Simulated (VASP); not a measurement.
# Bands of InSe along high-symmetry lines

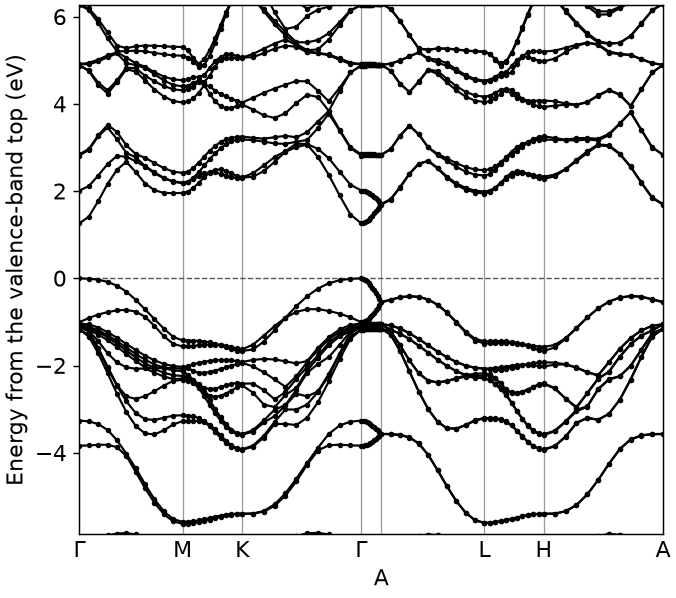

InSe in the hexagonal space group P6̄m2; a = 3.993 Å and c = 17.808 Å. These bands were taken from an r²SCAN calculation by VASP (7 × 7 × 2 k-points). Dots are the computed points. Zero is the top of the valence band.

Both band edges lie at Γ on this path. The smallest gap on the path, 1.26 eV, is a vertical one to within 0.01 eV. The uppermost set of filled bands, 12 in number, spans 5.6 eV on these lines. No spin–orbit coupling is included, which for In changes the bands noticeably.

```
point  highest filled (eV)  lowest empty (eV)  difference (eV)
    Γ                 0.00               1.26             1.26
    M                −1.42               1.96             3.39
    K                −1.63               2.31             3.94
    A                −0.54               1.69             2.23
    L                −1.45               1.95             3.39
    H                −1.57               2.28             3.85
```

Run time: 9.1 min on 8 MPI ranks of Intel Xeon Platinum 8488C (Sapphire Rapids), shared host (VASP, SCF and bands, r2SCAN, InSe, 8 atoms, k-mesh 7×7×2, cutoff 400 eV).
